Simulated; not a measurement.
# Ca₅Ge₃ seen along its three axes

Ca₅Ge₃ in the tetragonal space group I4/mcm, with a = 7.691 Å and c = 14.803 Å. The picture shows the structure after relaxing cell and atoms with r²SCAN.

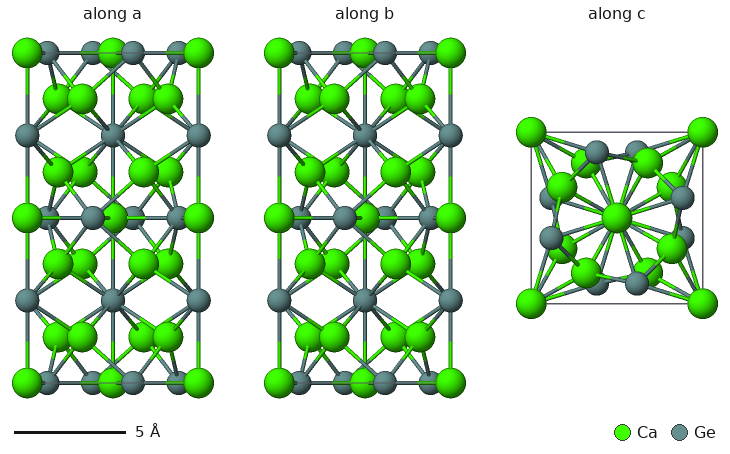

Down c the outline of the cell is a square, 7.69 Å on a side. The other two views show the cell's height c = 14.80 Å.

Atoms that lie behind one another merge in such a view: the 53 balls drawn show at 43 places down a, 43 places down b and 21 places down c.

The run says nothing on whether this crystal structure is the stable one.

Run time: 5.5 min on 4 threads of Arm Neoverse V1, shared host (cell relaxation, r2SCAN, Ca5Ge3, 16 atoms, k-mesh 7×7×7, cutoff 500 eV).
